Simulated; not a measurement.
# A wrong correction and its price: V_N(2) in Be₃N₂

An N vacancy (V_N(2)) in Be₃N₂ (P6₃/mmc), in a supercell of 120 atoms. The energies are PBEsol results of an electronic-structure code. The number in brackets tells inequivalent sites apart, in the order of the run's input. The same total energies are turned into formation energies twice: with the image charges screened by the host's static dielectric constant, and with no image correction.

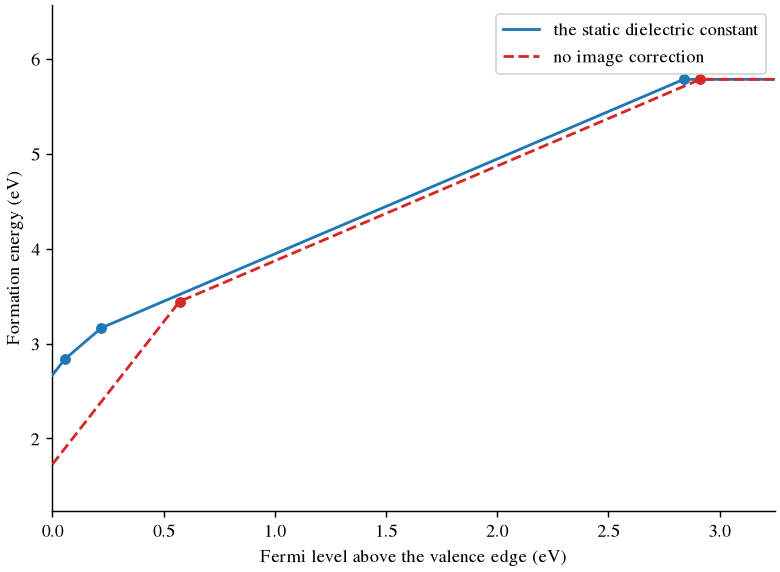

```
charge state  static dielectric constant (eV)  no image correction (eV)  difference (eV)
          +3                             2.67                      1.73            −0.94
          +2                             2.72                      2.43            −0.30
          +1                             2.94                      2.87            −0.07
           0                             5.78                      5.78             0.00
```

A very large dielectric constant was given, which removes the image correction; the state +3 shifts down by 0.94 eV, while the neutral one stays. The lowest states through the gap then read +3 → +1 → 0 in place of +3 → +2 → +1 → 0. Energies are for the Fermi level at the valence edge, with pure elements as references.

Unless a measurement is named, the values are calculated.

Wall times in the study that this comes from, which may hold more runs than are used here, all on 4 threads of Arm Neoverse V2, shared host:

| run | level | formula | atoms | charge | k-mesh | cutoff | runs | wall time |
| --- | --- | --- | --- | --- | --- | --- | --- | --- |
| relaxation of atoms | PBEsol, spin-polarised | Be72N47 | 119 | 0 | 1×1×1 | 420 eV | 1 | 2.6 min |
| relaxation of atoms | PBEsol | Be72N47 | 119 | +1 | 1×1×1 | 420 eV | 1 | 1.9 min |
| relaxation of atoms | PBEsol, spin-polarised | Be72N47 | 119 | +2 | 1×1×1 | 420 eV | 1 | 3.9 min |
| relaxation of atoms | PBEsol | Be72N47 | 119 | +3 | 1×1×1 | 420 eV | 1 | 2.8 min |
| relaxation of atoms | PBEsol | Be3N2 | 30 | 0 | 2×2×1 | 420 eV | 1 | 2.5 s |
| SCF and bands | PBEsol | Be3N2 | 10 | 0 | 11×11×3 | 420 eV | 2 | 2.8 s each |
| SCF and fields at the nuclei, from a saved state | PBEsol, spin-polarised | Be72N47 | 119 | 0 | 2×2×2 | 420 eV | 1 | 4.8 min |
| SCF, from a saved state | PBEsol | Be72N47 | 119 | +1 | 2×2×2 | 420 eV | 1 | 2 min |
| SCF, from a saved state | PBEsol, spin-polarised | Be72N47 | 119 | 0 | 2×2×2 | 420 eV | 3 | 3.8 to 4.1 min each |
| SCF and fields at the nuclei, from a saved state | PBEsol, spin-polarised | Be72N47 | 119 | +2 | 2×2×2 | 420 eV | 1 | 3.9 min |
| SCF, from a saved state | PBEsol | Be72N47 | 119 | +3 | 2×2×2 | 420 eV | 1 | 1.9 min |
| SCF | PBEsol | Be3N2 | 30 | 0 | 4×4×2 | 420 eV | 1 | 3.5 s |
| place-levels (post-processing) | PBEsol | Be72N47 | 119 | 0 | – | – | 1 | 0.6 s |
| place-levels (post-processing) (altered settings) | PBEsol | Be72N47 | 119 | 0 | – | – | 1 | 0.59 s |

Each time is that of one step. Some steps read the files of earlier runs, which need not all be listed here.
